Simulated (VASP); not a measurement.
**KBr: NMR shieldings**

What are the shielding tensors of KBr? The cell is of the CsCl type, one of the forms listed for this formula. The start is a computed cell from the Materials Project.

Program: VASP 6.6.1. Level of theory: LDA; plane waves and PAW (Br, K_sv), in the first sound run; inputs show where later runs differ. Results are calculated unless marked as measured.

### 1. Starting point

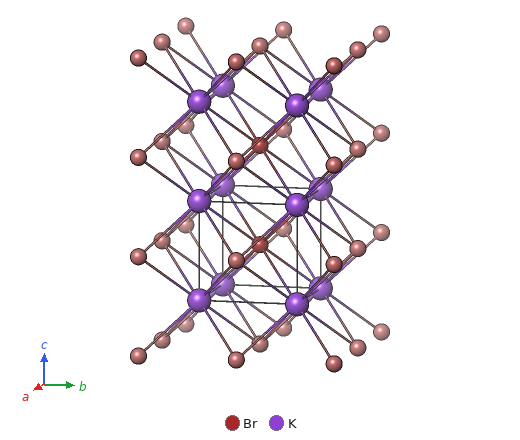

The cell as given, slightly off an axis (bromine red, potassium purple). 1×1×2 cells are drawn. Some periodic images of atoms are drawn too.

Structure file:

```xyz
2
Lattice="4.0435 0.0000 0.0000 0.0000 4.0435 0.0000 0.0000 0.0000 4.0435" Properties=species:S:1:pos:R:3 pbc="T T T"
Br    2.0217    2.0217    2.0217
K     0.0000    0.0000    0.0000
```

### 2. Ground state

A ground-state run shows first whether the cell has a gap, which the response steps need; its size sets how fine their mesh has to be.

The input, INCAR:

```
SYSTEM = KBr
PREC = Accurate
ENCUT = 400
EDIFF = 1E-07
NELM = 100
ISMEAR = 0
SIGMA = 0.01
LREAL = .FALSE.
ALGO = Normal
GGA = CA
NBANDS = 14
LORBIT = 11
LWAVE = .FALSE.
LCHARG = .FALSE.
KPAR = 4
```

The input, POSCAR:

```
KBr
1.0
    4.0434990000      0.0000000000      0.0000000000
    0.0000000000      4.0434990000      0.0000000000
    0.0000000000      0.0000000000      4.0434990000
Br K
1 1
Direct
    0.5000000000      0.5000000000      0.5000000000
    0.0000000000      0.0000000000      0.0000000000
```

The input, KPOINTS:

```
Automatic mesh
0
Gamma
5 5 5
0 0 0
```

PAW data sets: Br and K_sv (PBE family, release 64).

The run is started by

```
$ mpirun -np 4 vasp_std
```

The log of the run:

```text
[banner, memory and clock lines left out]
running    4 mpi-ranks, on    1 nodes
 distrk:  each k-point on    1 cores,    4 groups
 distr:  one band on    1 cores,    1 groups

 POSCAR found type information on POSCAR BrK
 POSCAR found :  2 types and       2 ions
|                                                                             |
|               ----> ADVICE to this user running VASP <----                  |
|                                                                             |
|     You enforced a specific xc type in the INCAR file but a different       |
|     [... a line on the potential file left out ...]
|     I HOPE YOU KNOW WHAT YOU ARE DOING!                                     |
|                                                                             |

 LDA part: xc-table for (Slater(with rela. corr.)+CA(PZ))
 , standard interpolation
 POSCAR, INCAR and KPOINTS ok, starting setup
 FFT: planning ... GRIDC
 FFT: planning ... GRID_SOFT
 FFT: planning ... GRID
 WAVECAR not read
 entering main loop
       N       E                     dE             d eps       ncg     rms          rms(c)
DAV:   1     0.774289887924E+02    0.77429E+02   -0.60860E+03   280   0.828E+02
DAV:   2    -0.237504173085E+01   -0.79804E+02   -0.74947E+02   360   0.212E+02
DAV:   3    -0.682900458730E+01   -0.44540E+01   -0.44281E+01   404   0.435E+01
DAV:   4    -0.696730492241E+01   -0.13830E+00   -0.13829E+00   386   0.702E+00
DAV:   5    -0.696868936882E+01   -0.13844E-02   -0.13844E-02   404   0.715E-01    0.293E+00
DAV:   6    -0.678857243487E+01    0.18012E+00   -0.15551E-01   346   0.259E+00    0.238E+00
DAV:   7    -0.675292668087E+01    0.35646E-01   -0.68278E-02   364   0.180E+00    0.126E+00
DAV:   8    -0.675060450638E+01    0.23222E-02   -0.11783E-02   402   0.784E-01    0.114E-01
DAV:   9    -0.675050549141E+01    0.99015E-04   -0.54080E-04   410   0.173E-01    0.682E-02
DAV:  10    -0.675052313122E+01   -0.17640E-04   -0.91755E-05   316   0.897E-02    0.143E-02
DAV:  11    -0.675052146950E+01    0.16617E-05   -0.47403E-06   410   0.145E-02    0.801E-03
DAV:  12    -0.675052106808E+01    0.40143E-06   -0.30849E-06   322   0.129E-02    0.149E-03
DAV:  13    -0.675052109592E+01   -0.27840E-07   -0.11000E-07   224   0.364E-03
   1 F= -.67505211E+01 E0= -.67505211E+01  d E =-.165562E-72
```

Elapsed: 1.6 s, on 4 MPI ranks of Intel Xeon 6975P-C (Granite Rapids), shared host; peak memory 0.51 GiB.

The logs omit lines about the potential files and the build; timing stands in the text.

From OUTCAR (step 2):

```text
ion  position               nearest neighbor table
   1  0.500  0.500  0.500-
   2  0.000  0.000  0.000-

  LATTYP: Found a simple cubic cell.
 ALAT       =     4.0434990000

 Subroutine GETGRP returns: Found 48 space group operations
 (whereof 48 operations were pure point group operations)

The static configuration has the point symmetry O_h .

 Found     10 irreducible k-points:

   k-points           NKPTS =     10   k-points in BZ     NKDIM =     10   number of bands    NBANDS=     14

   dimension x,y,z NGX =    28 NGY =   28 NGZ =   28
   dimension x,y,z NGXF=    56 NGYF=   56 NGZF=   56

   ENCUT  =  400.0 eV  29.40 Ry    5.42 a.u.   6.59  6.59  6.59*2*pi/ulx,y,z

   NELECT =      16.0000    total number of electrons

 k-points in reciprocal lattice and weights: Automatic mesh
   0.00000000  0.00000000  0.00000000       0.008
   0.20000000  0.00000000  0.00000000       0.048
   0.40000000  0.00000000  0.00000000       0.048
   0.20000000  0.20000000  0.00000000       0.096
   0.40000000  0.20000000  0.00000000       0.192
   0.40000000  0.40000000  0.00000000       0.096
   0.20000000  0.20000000  0.20000000       0.064
   0.40000000  0.20000000  0.20000000       0.192
   0.40000000  0.40000000  0.20000000       0.192
   0.40000000  0.40000000  0.40000000       0.064

 average (electrostatic) potential at core
       1 -64.3448       2 -36.5127

 E-fermi :  -0.9542

 k-point     1 :       0.0000    0.0000    0.0000
  band No.  band energies     occupation
    ...
      4     -12.9586      2.00000
      5     -12.9586      2.00000
      6      -1.3028      2.00000
      7      -1.3028      2.00000
      8      -1.3028      2.00000
      9       2.4440      0.00000
     10       4.5386      0.00000
     11       4.5386      0.00000
     12       8.4788      0.00000
     13       8.4788      0.00000
    ...

 k-point     2 :       0.2000    0.0000    0.0000
  band No.  band energies     occupation
    ...
      4     -12.9514      2.00000
      5     -12.9051      2.00000
      6      -2.0634      2.00000
      7      -1.2940      2.00000
      8      -1.2940      2.00000
      9       3.3102      0.00000
     10       4.8410      0.00000
     11       5.3153      0.00000
     12       8.3630      0.00000
     13       8.3630      0.00000
    ...

 k-point     3 :       0.4000    0.0000    0.0000
  band No.  band energies     occupation
    ...
      4     -12.9396      2.00000
      5     -12.8149      2.00000
      6      -2.9357      2.00000
      7      -1.2806      2.00000
      8      -1.2806      2.00000
      9       4.7446      0.00000
     10       5.6163      0.00000
     11       6.3178      0.00000
     12       8.0481      0.00000
     13       8.3869      0.00000
    ...

  Total       -1.0800511     -1.0800511     -1.0800511      0.0000000      0.0000000     -0.0000000
  in kB      -26.1747686    -26.1747686    -26.1747686      0.0000000      0.0000000     -0.0000000
  external PRESSURE =     -26.1747686 kB  Pullay stress =       0.0000000 kB

  energy-cutoff  :      400.00
  volume of cell :       66.11
      direct lattice vectors                 reciprocal lattice vectors
     4.043499000  0.000000000  0.000000000     0.247310559  0.000000000  0.000000000
     0.000000000  4.043499000  0.000000000     0.000000000  0.247310559  0.000000000
     0.000000000  0.000000000  4.043499000     0.000000000  0.000000000  0.247310559

 POSITION                                       TOTAL-FORCE (eV/Angst)
 -----------------------------------------------------------------------------------
      2.02175      2.02175      2.02175         0.000000      0.000000      0.000000
      0.00000      0.00000      0.00000         0.000000      0.000000      0.000000
 -----------------------------------------------------------------------------------
    total drift:                               -0.000000      0.000000      0.000000

  FREE ENERGIE OF THE ION-ELECTRON SYSTEM (eV)
  ---------------------------------------------------
  free  energy   TOTEN  =        -6.7505210959 eV

  energy  without entropy=       -6.7505210959  energy(sigma->0) =       -6.75052110

 total charge
# of ion       s       p       d       tot
------------------------------------------
    1        1.594   3.238   0.002   4.834
    2        1.951   5.508   0.021   7.480
--------------------------------------------------
tot          3.545   8.746   0.023  12.314

[... 3 further parts left out ...]
```

The gap is read on the k-mesh alone, so it is an upper bound where the band edges lie off the mesh. The PAW data sets were made with PBE, though LDA sets exist; this is a small mismatch.

A gap read on the k-mesh alone can miss the band edges.

This step gave:

| Item | Value |
| --- | --- |
| free energy (TOTEN) | -6.751 eV |
| Fermi energy | -0.9542 eV |
| pressure | -2.617 GPa |
| gap on the k-mesh | 3.525 eV |
| least direct gap on the k-mesh | 3.747 eV |

The cell has a gap of 3.52 eV on this mesh and a pressure of -2.6 GPa, which holds the misfit of the given cell and coordinates with this functional, and any error of cutoff, mesh and data sets. Spin-orbit coupling is left out, which can shift or reorder these edges.

(Part 1 of 2 ends here.)

[Lines on the potential files, build, host, timing and source positions are cut from VASP's logs without a mark.]

[Logs are printed without paths, hosts, clocks, repeated set-up lines and the standing remarks that a program may print on its own settings, such as how far it seeks lower states.]

[Hosts, paths, dates, database ids (printed as entryN), source tags and the programs' standing remarks are cut or masked in the printed files.]
